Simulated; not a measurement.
# Counting the atoms in a cell of Ti₃AlC

Ti₃AlC (space group Pm3̄m, No. 221), a = 4.140 Å. Cell and atoms were relaxed with PBEsol.

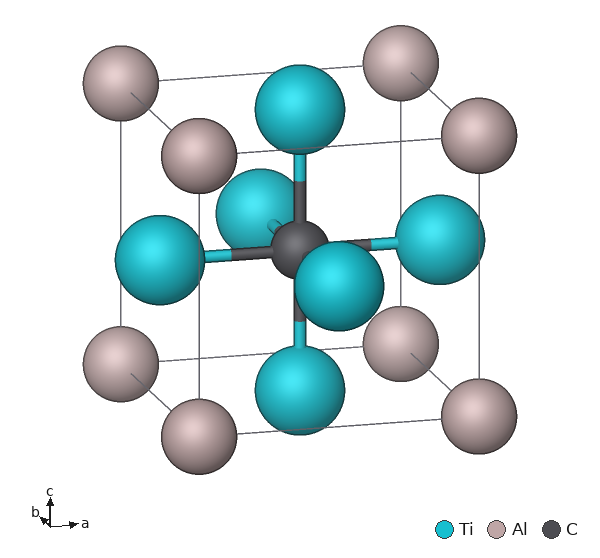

The picture shows more atoms than one cell owns: a corner is shared by eight cells, an edge by four and a face by two. That gives:

```
element        place  drawn  share of each  atoms
     Ti    on a face      6            1/2      3
     Al  at a corner      8            1/8      1
      C       inside      1              1      1
```

So the cell holds 3 Ti, 1 Al and 1 C, which is one formula unit of Ti₃AlC.

Its volume is 70.98 Å³ and the atoms in it weigh 182.59 u, so the density is 182.59 × 1.6605 / 70.98 = 4.27 g/cm³.

Whether Ti₃AlC takes this structure at room conditions isn't tested here.

Cost of the run (cell relaxation, PBEsol, Ti3AlC, 5 atoms, k-mesh 8×8×8, cutoff 420 eV): 4.3 s of wall time on 4 threads of Arm Neoverse V2, shared host.
